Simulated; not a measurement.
Geometry relaxation of SeF₄ (part 1 of 3)

The run: geometry relaxation of SeF₄ (20 atoms in the cell). Method and program: DFT, PBE, plane-wave PAW, default files, scalar-relativistic, no spin polarisation.

The structure derives from a Materials Project entry. It belongs to a series of runs on one base structure; here: ions relaxed at fixed cell.

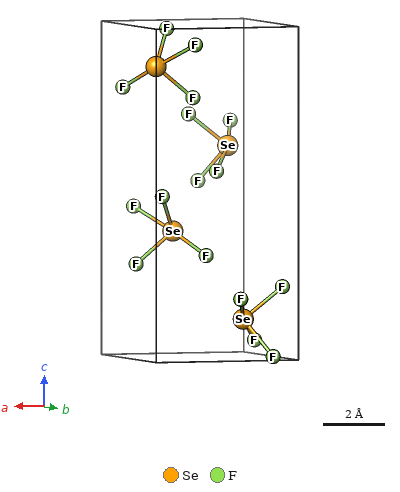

Fig. 1: The input geometry (ball-and-stick view of the cell of the calculation, seen at an oblique angle). Near neighbours in the crystal (not all of them lie inside the picture): Se has 4 F at 1.71 to 1.85 Å; F has 1 Se at 1.71 to 1.85 Å.

### Key numbers

| quantity | value |
| --- | --- |
| outcome | converged |
| space group (tolerance 0.01 Å) | P2₁2₁2₁ (19) |
| electrons treated | 176 |
| free energy | −34800.0772 eV |
| Fermi energy | 3.080 eV |
| gap on the k-point mesh | 4.23 eV |
| pressure | 1.76 GPa |
| final volume | 307.50 Å³ |
| field gradient V_zz (10²¹ V/m²) | Se −23.64, Se −23.64, Se −23.64, Se −23.64, F 15.66, F 15.66, F 15.66, F 15.66 (the first 8 of 20 sites) |
| largest force (length of the vector) at the end | 0.006 eV/Å |
| final cell | a = 4.992 Å, b = 5.559 Å, c = 11.081 Å, α = 90.00°, β = 90.00°, γ = 90.00° |
| hardware | 4 threads of Arm Neoverse V2, 24 GiB of memory available, shared host |
| wall time | 98 s (CPU time 6.4 min) |
| peak memory | 1.3 GiB |

Warnings of the run: the SCF threshold is looser than advised for the printed stress.

### The input
```yaml
crystal:
  lattice:
    - [4.99152358, 0.0, 0.0]
    - [0.0, 5.55930352, 0.0]
    - [0.0, 0.0, 11.08145944]
  atoms:
    - { symbol: Se, position: [0.34855618, 0.89718643, 0.12281869] }
    - { symbol: Se, position: [0.84855618, 0.60281357, 0.87718131] }
    - { symbol: Se, position: [0.65144382, 0.39718643, 0.37718131] }
    - { symbol: Se, position: [0.15144382, 0.10281357, 0.62281869] }
    - { symbol: F, position: [0.17091604, 0.64092282, 0.05311692] }
    - { symbol: F, position: [0.67091604, 0.85907718, 0.94688308] }
    - { symbol: F, position: [0.82908396, 0.14092282, 0.44688308] }
    - { symbol: F, position: [0.32908396, 0.35907718, 0.55311692] }
    - { symbol: F, position: [0.29382105, 0.92644979, 0.51394637] }
    - { symbol: F, position: [0.79382105, 0.57355021, 0.48605363] }
    - { symbol: F, position: [0.70617895, 0.42644979, 0.98605363] }
    - { symbol: F, position: [0.20617895, 0.07355021, 0.01394637] }
    - { symbol: F, position: [0.4185712, 0.08058089, 0.71891067] }
    - { symbol: F, position: [0.9185712, 0.41941911, 0.28108933] }
    - { symbol: F, position: [0.5814288, 0.58058089, 0.78108933] }
    - { symbol: F, position: [0.0814288, 0.91941911, 0.21891067] }
    - { symbol: F, position: [0.02527632, 0.8220967, 0.69046372] }
    - { symbol: F, position: [0.52527632, 0.6779033, 0.30953628] }
    - { symbol: F, position: [0.97472368, 0.3220967, 0.80953628] }
    - { symbol: F, position: [0.47472368, 0.1779033, 0.19046372] }
kpoints:
  mp_grid: { grid: [5, 4, 2] }
scf:
  occupations: { method: fermi_dirac, width: 0.01 }
hamiltonian:
  xc: pbe
  pseudopotentials: { kind: paw }
output:
  forces: true
  stress: true
  populations: true
  efg: { contact_densities: true }
  write_density: true
  write_potential: true
  elf: true
  volumetric_format: npy
relax:
  f_tol: 0.02
  max_steps: 60
```

Launched with:
```bash
dft run input.yaml --threads 4 --pin off --max-ram 8192MiB --backend cpu --events-out ev --progress --plain --runs-dir out
```

### What the program printed
```
Warning: output.stress: scf.convergence.dr2_threshold = 1e-7 eV (the SCF's general default) is looser than the 2e-9 eV advised for a printed stress (1e-10 eV for each atom of the cell: 20). What an SCF threshold leaves in a stress goes as its square root, and in the free energy as the threshold itself, and one threshold admits the most on a small cell: of the crystals measured, under no hybrid functional and no lock of the moments, on runs that ended without the residual-converged pass, on stresses that held no estimate of that error, the worst erred by over 100 MPa in a component at 1e-7 eV an atom and by under 5 at 1e-10. Every solve of this run answers to scf.convergence.dr2_threshold, and the tensor of one is reported: a single SCF on the reported geometry and on this run's grids (its basis.xc_grid and basis.ecutrho_ratio typed), with scf.convergence.dr2_threshold at 2e-9 eV or tighter, prints it and tightens no other solve. Else set scf.convergence.dr2_threshold to 2e-9 eV or tighter. The threshold is an SCF's pass mark: one that does not reach it within its budget of iterations ends unconverged, or closes short of it on a stop that the run arms, and scf.convergence.dr2_threshold's page says what that costs each kind of run
Engine: dft, aarch64-unknown-linux-gnu
Pseudopotentials: kind: paw
Pseudopotential: Se, paw, valence charge 16, recommended cutoff 420 eV (normal), Se.paw
Pseudopotential: F, paw, valence charge 7, recommended cutoff 420 eV (normal), F.paw
Functional definition: PBE
  parameter kappa = 0.804
  parameter beta = 0.06672455060314922
  exchange = pbe_x(kappa = kappa, mu = beta*pi^2/3)
  correlation = pbe_c(beta = beta)
Crystal: 20 atoms, lattice volume = 307.504 Å³
Basis set: ecut = 420 eV, 6047 PW (Γ), exchange–correlation on 72×80×150 points (8 copies of the dense FFT grid, shifted against one another)
Bands: 108, of which v1, the nominal top of the filled ones, is band 88 counted from 1 (87 counted from 0)
Symmetry: 4 space group operations
Space group: P212121 (ITA 19), of the structure as read, at distance tolerance 6.7e-5 Å
k-points: 18 of 40
Non-local potential: Se, projectors of the file, l = 0: 2, l = 1: 2, l = 2: 3, l = 3: 1
Non-local potential: F, projectors of the file, l = 0: 2, l = 1: 2, l = 2: 1
PAW form: soft (Blöchl's): semilocal exchange-correlation on the pseudo side does not see the compensation charge
PAW one-centre angular grid: Se, 590 points (default); XC on 64 Gauss nodes
PAW one-centre angular grid: F, 110 points (default); XC on 64 Gauss nodes
Initial density: superposition of atomic densities (neutral atoms: chi_scale 0, normalization atom), corrected by the library's trained network
Initial wavefunctions: pseudopotential atomic-orbital guess
Functional: x = pbe(κ = 0.804, μ = 0.2195149727645171), c = pbe(β = 0.06672455060314922)
SCF iter   1: F=—  HF=-34799.979115 eV  |F-HF|=—  |Δ(HF+E_count)|=         —  Δρ=3.58e-3  dr2=1.93e-2  ethr=1.77e-3  ⟨swp⟩=5.0  Hψ=7408  notcnv=0  defer=101
preconditioner: auto → Resta (q_TF=auto, 2.486 Å⁻¹)  ε∞=3.2  [insulator: Δε(μ)=4.465 eV  Ē_g=16.479 eV  σ=0.010 eV  W_gap=1.00  n_scr=70 (ndim 8)  ℏωp=24.7 eV  f_vac=0.289  D(μ)=0.00/eV (n_scr^D=0)  ε∞_Penn≈3.2]
SCF iter   2: F=—  HF=-34799.982636 eV  |F-HF|=—  |Δ(HF+E_count)|=   3.52e-3  Δρ=2.00e-3  dr2=4.84e-3  ethr=1.10e-5  ⟨swp⟩=3.1  Hψ=3754  notcnv=0  defer=284
SCF iter   3: F=—  HF=-34799.983568 eV  |F-HF|=—  |Δ(HF+E_count)|=   9.32e-4  Δρ=7.98e-4  dr2=1.31e-3  ethr=2.75e-6  ⟨swp⟩=2.0  Hψ=2600  notcnv=0  defer=284
SCF iter   4: F=—  HF=-34799.983891 eV  |F-HF|=—  |Δ(HF+E_count)|=   3.24e-4  Δρ=1.51e-4  dr2=5.07e-5  ethr=7.42e-7  ⟨swp⟩=2.1  Hψ=2789  notcnv=0  defer=284
SCF iter   5: F=—  HF=-34799.983922 eV  |F-HF|=—  |Δ(HF+E_count)|=   3.04e-5  Δρ=1.08e-4  dr2=2.11e-5  ethr=2.88e-8  ⟨swp⟩=2.0  Hψ=3064  notcnv=0  defer=284
SCF iter   6: F=-34799.983923 eV  HF=-34799.983923 eV  |F-HF|=2.24e-8  |Δ(HF+E_count)|=   8.08e-7  Δρ=2.22e-5  dr2=1.09e-6  ethr=5.68e-9  ⟨swp⟩=9.0  Hψ=15907  notcnv=0
SCF 1 converged in 6 iterations: F = -34799.983923 eV  dr2 = 1.09e-6
  greatest PAW one-centre occupation: 1.000 electrons in one spin orbital (limit 2), on the Se atom at site 3 (counted from 0), in its partial waves of l = 2
relax step   1: F+E_penalty+E_count = -34799.98392266 eV  Δ(F+E_penalty+E_count) = +0.000e0 eV  max|allowed force component| = 4.066e-1 eV/Å  Δτ_max = 0.0000 Å  (6 SCF iters, dr2 threshold 1.00e-5 eV, accepted)
Initial density: handed on by an earlier stage of this run
Initial wavefunctions: those handed on with the density
iter 1 solved again at ethr=8.76e-5 eV; its pass at ethr=3.10e-3 eV (dr2=1.54e-1 eV) is discarded
SCF iter   1: F=—  HF=-34800.054843 eV  |F-HF|=—  |Δ(HF+E_count)|=         —  Δρ=1.68e-2  dr2=1.54e-1  ethr=8.76e-5  ⟨swp⟩=1.0  Hψ=6293  notcnv=0  defer=264
preconditioner: auto → Resta (q_TF=auto, 2.486 Å⁻¹)  ε∞=3.3  [insulator: Δε(μ)=4.374 eV  Ē_g=16.366 eV  σ=0.010 eV  W_gap=1.00  n_scr=70 (ndim 8)  ℏωp=24.7 eV  f_vac=0.288  D(μ)=0.00/eV (n_scr^D=0)  ε∞_Penn≈3.3]
SCF iter   2: F=—  HF=-34800.045132 eV  |F-HF|=—  |Δ(HF+E_count)|=   9.71e-3  Δρ=8.11e-3  dr2=3.41e-2  ethr=8.73e-5  ⟨swp⟩=2.3  Hψ=3072  notcnv=0  defer=264
SCF iter   3: F=—  HF=-34800.051264 eV  |F-HF|=—  |Δ(HF+E_count)|=   6.13e-3  Δρ=1.91e-3  dr2=5.63e-3  ethr=1.94e-5  ⟨swp⟩=3.0  Hψ=3312  notcnv=0  defer=264
SCF iter   4: F=—  HF=-34800.049967 eV  |F-HF|=—  |Δ(HF+E_count)|=   1.30e-3  Δρ=4.85e-4  dr2=3.22e-4  ethr=3.20e-6  ⟨swp⟩=2.0  Hψ=2976  notcnv=0  defer=264
SCF iter   5: F=—  HF=-34800.050124 eV  |F-HF|=—  |Δ(HF+E_count)|=   1.57e-4  Δρ=2.14e-4  dr2=8.93e-5  ethr=1.83e-7  ⟨swp⟩=2.1  Hψ=2941  notcnv=0  defer=264
SCF iter   6: F=-34800.050107 eV  HF=-34800.050105 eV  |F-HF|=2.21e-6  |Δ(HF+E_count)|=   1.91e-5  Δρ=3.77e-5  dr2=3.19e-6  ethr=5.87e-9  ⟨swp⟩=7.0  Hψ=13407  notcnv=0
SCF 2 converged in 6 iterations: F = -34800.050107 eV  dr2 = 3.19e-6
[... from here on the iterations of each SCF are left out, up to the last one ...]
relax step   2: F+E_penalty+E_count = -34800.05010708 eV  Δ(F+E_penalty+E_count) = -6.618e-2 eV  max|allowed force component| = 2.305e-1 eV/Å  Δτ_max = 0.0591 Å  (6 SCF iters, dr2 threshold 1.03e-5 eV, accepted)
preconditioner: auto → Resta (q_TF=auto, 2.486 Å⁻¹)  ε∞=3.3  [insulator: Δε(μ)=4.277 eV  Ē_g=16.268 eV  σ=0.010 eV  W_gap=1.00  n_scr=70 (ndim 8)  ℏωp=24.7 eV  f_vac=0.285  D(μ)=0.00/eV (n_scr^D=0)  ε∞_Penn≈3.3]
SCF 3 converged in 6 iterations: F = -34800.074357 eV  dr2 = 1.18e-6
relax step   3: F+E_penalty+E_count = -34800.07435697 eV  Δ(F+E_penalty+E_count) = -2.425e-2 eV  max|allowed force component| = 2.421e-2 eV/Å  Δτ_max = 0.0332 Å  (6 SCF iters, dr2 threshold 3.32e-6 eV, accepted)
preconditioner: auto → Resta (q_TF=auto, 2.486 Å⁻¹)  ε∞=3.3  [insulator: Δε(μ)=4.247 eV  Ē_g=16.270 eV  σ=0.010 eV  W_gap=1.00  n_scr=70 (ndim 8)  ℏωp=24.7 eV  f_vac=0.285  D(μ)=0.00/eV (n_scr^D=0)  ε∞_Penn≈3.3]
SCF 4 converged in 8 iterations: F = -34800.075963 eV  dr2 = 2.51e-8
relax step   4: F+E_penalty+E_count = -34800.07596282 eV  Δ(F+E_penalty+E_count) = -1.606e-3 eV  max|allowed force component| = 3.224e-2 eV/Å  Δτ_max = 0.0301 Å  (8 SCF iters, accepted)
preconditioner: auto → Resta (q_TF=auto, 2.486 Å⁻¹)  ε∞=3.3  [insulator: Δε(μ)=4.223 eV  Ē_g=16.271 eV  σ=0.010 eV  W_gap=1.00  n_scr=70 (ndim 8)  ℏωp=24.7 eV  f_vac=0.286  D(μ)=0.00/eV (n_scr^D=0)  ε∞_Penn≈3.3]
SCF 5 converged in 7 iterations: F = -34800.076582 eV  dr2 = 2.26e-8
relax step   5: F+E_penalty+E_count = -34800.07658200 eV  Δ(F+E_penalty+E_count) = -6.192e-4 eV  max|allowed force component| = 4.723e-2 eV/Å  Δτ_max = 0.0233 Å  (7 SCF iters, accepted)
preconditioner: auto → Resta (q_TF=auto, 2.486 Å⁻¹)  ε∞=3.3  [insulator: Δε(μ)=4.230 eV  Ē_g=16.265 eV  σ=0.010 eV  W_gap=1.00  n_scr=70 (ndim 8)  ℏωp=24.7 eV  f_vac=0.285  D(μ)=0.00/eV (n_scr^D=0)  ε∞_Penn≈3.3]
SCF 6 converged in 5 iterations: F = -34800.076810 eV  dr2 = 1.31e-6
relax step   6: F+E_penalty+E_count = -34800.07680992 eV  Δ(F+E_penalty+E_count) = -2.279e-4 eV  max|allowed force component| = 3.130e-2 eV/Å  Δτ_max = 0.0138 Å  (5 SCF iters, dr2 threshold 2.23e-6 eV, accepted)
preconditioner: auto → Resta (q_TF=auto, 2.486 Å⁻¹)  ε∞=3.3  [insulator: Δε(μ)=4.233 eV  Ē_g=16.266 eV  σ=0.010 eV  W_gap=1.00  n_scr=70 (ndim 8)  ℏωp=24.7 eV  f_vac=0.285  D(μ)=0.00/eV (n_scr^D=0)  ε∞_Penn≈3.3]
SCF 7 converged in 5 iterations: F = -34800.077185 eV  dr2 = 3.59e-7
relax step   7: F+E_penalty+E_count = -34800.07718528 eV  Δ(F+E_penalty+E_count) = -3.754e-4 eV  max|allowed force component| = 3.572e-3 eV/Å  Δτ_max = 0.0069 Å  (5 SCF iters, dr2 threshold 4.30e-7 eV, accepted)
iter 1 solved again at ethr=2.03e-10 eV; its pass at ethr=3.10e-3 eV (dr2=3.58e-7 eV) is discarded
SCF iter   1: F=—  HF=-34800.077218 eV  |F-HF|=—  |Δ(HF+E_count)|=         —  Δρ=1.23e-5  dr2=3.58e-7  ethr=2.03e-10  ⟨swp⟩=1.0  Hψ=4644  notcnv=0  defer=260
SCF iter   2: F=-34800.077185 eV  HF=-34800.077185 eV  |F-HF|=1.60e-8  |Δ(HF+E_count)|=   3.22e-5  Δρ=5.39e-6  dr2=8.60e-8  ethr=5.68e-11  ⟨swp⟩=6.0  Hψ=11742  notcnv=0
SCF 8 converged in 2 iterations: F = -34800.077185 eV  dr2 = 8.60e-8
relax step   8: F+E_penalty+E_count = -34800.07718543 eV  Δ(F+E_penalty+E_count) = -1.442e-7 eV  max|allowed force component| = 3.633e-3 eV/Å  Δτ_max = 0.0000 Å  (2 SCF iters, accepted)
```

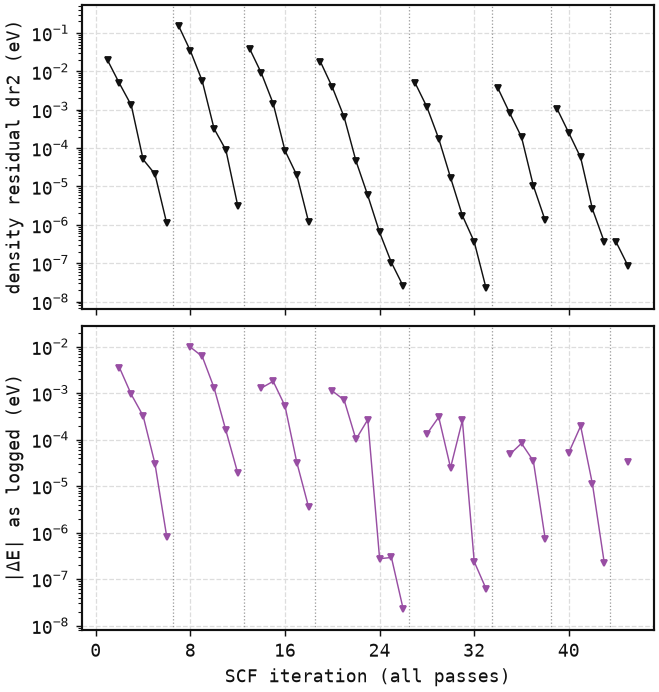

Fig. 2: Convergence of the self-consistent field: density residual dr2 and size of the energy change against the SCF iteration. The dotted lines part the SCF passes of the relaxation: geometry steps, rejected trials and re-solves on a re-selected basis. The 8 passes take 2 to 8 iterations each, 45 in all.

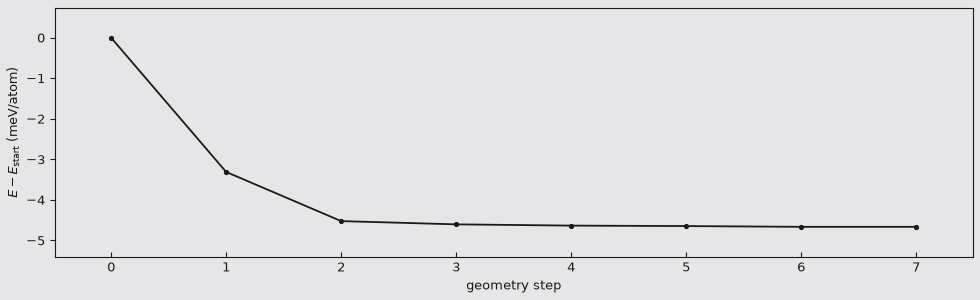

Fig. 3: Progress of the relaxation, step by step (the first geometry is step 0 here and step 1 in the log).

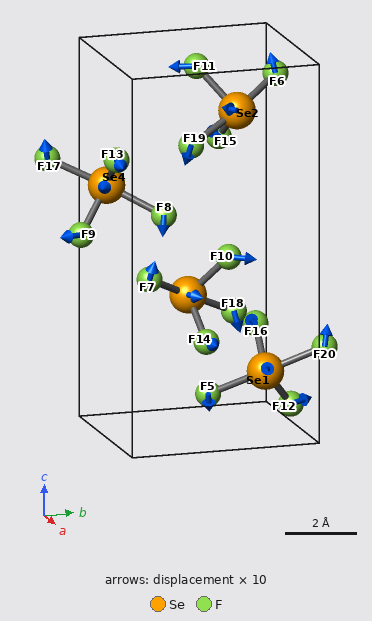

Fig. 4: The starting structure with the displacements as blue arrows, magnified 10 times (ball-and-stick view of the cell of the calculation, seen slightly off an axis). The largest moves, 0.082 Å, are those of F9, F10, F11 and F12. Largest moves by element: F 0.082 Å, Se 0.059 Å. The lattice vectors keep their values. Among the contacts that change: Se1–F5 1.847 → 1.873 Å, Se1–F20 1.842 → 1.867 Å, Se1–F16 1.711 → 1.728 Å, Se1–F12 1.709 → 1.725 Å. Among the angles that change: F6–Se2–F19 170.9° → 173.4°. The space group stays P2_12_12_1 (No. 19). The energy falls by 4.7 meV per atom in 7 geometry steps. The largest force component goes from 0.41 to 0.0036 eV/Å. (Atoms are counted from 1 in the order of the input.)

```
NSCF: frozen V_eff on 18 k-points
the band table was solved once a step of the walk had ended and its energy, with any forces and stress, was formed, with the checks that follow a solve (9065 applications of the Hamiltonian). They found nothing against the state; the energy, forces and stress were not computed again (output.eigenvalues in the input reference)
SCF converged after 2 iterations
Free energy (F): -34800.077185 eV
Harris-Foulkes:  -34800.077185 eV  (|F-HF|=1.60e-8)
Internal energy: -34800.077185 eV  (E = F + TS)
E sigma→0 (E₀):  -34800.077185 eV
Fermi energy:    3.080392 eV
--- Per-component energies (eV) ---
  E_band       = -2924.708675
  E_kinetic    = 3742.679110
  E_local      = -23399.298762  (includes V_loc(G=0)·N_el)
  E_nonlocal   = -1171.686562
  E_hartree    = 10066.702292
  E_xc         = -1677.051355
  E_vxc        = -2007.790154  (∫ρ·V_xc dr)
  E_paw        = -10873.872818  (= ΣΔE_a)
  E_vpaw       = -222.048658  (= ΣTr[D̂ρ^β])
  E_aug_tail   = 0.030732  (compensation charges beyond the density's cutoff)
  E_ewald      = -11487.579823
  E_smearing   = -0.000000  (= −TS)
  E_closure    = 0.000000  (closes the sum)
  Σ components = -34800.077185   (vs F -34800.077185, Δ=0.00e0)
--- Forces (eV/Å), atoms counted from 1 ---
  atom   1  Se     0.00363307     0.00347662    -0.00234066
  atom   2  Se     0.00363307    -0.00347662     0.00234066
  atom   3  Se    -0.00363307     0.00347662     0.00234066
  atom   4  Se    -0.00363307    -0.00347662    -0.00234066
  atom   5  F     -0.00011128    -0.00022819     0.00015258
  atom   6  F     -0.00011128     0.00022819    -0.00015258
  atom   7  F      0.00011128    -0.00022819    -0.00015258
  atom   8  F      0.00011128     0.00022819     0.00015258
  atom   9  F     -0.00002376     0.00105020     0.00106987
  atom  10  F     -0.00002376    -0.00105020    -0.00106987
  atom  11  F      0.00002376     0.00105020    -0.00106987
  atom  12  F      0.00002376    -0.00105020     0.00106987
  atom  13  F      0.00032979    -0.00082782    -0.00042552
  atom  14  F      0.00032979     0.00082782     0.00042552
  atom  15  F     -0.00032979    -0.00082782     0.00042552
  atom  16  F     -0.00032979     0.00082782    -0.00042552
  atom  17  F      0.00103870     0.00107500     0.00088882
  atom  18  F      0.00103870    -0.00107500    -0.00088882
  atom  19  F     -0.00103870     0.00107500    -0.00088882
  atom  20  F     -0.00103870    -0.00107500     0.00088882
  max |Σ_I F_I| component: 5.42e-19 eV/Å
--- Stress (GPa, compression-positive) ---
        1.915434       0.000000       0.000000
        0.000000       1.826167       0.000000
        0.000000       0.000000       1.527050
  P = ⅓ Tr σ = 1.7562 GPa (17.562 kbar)
```
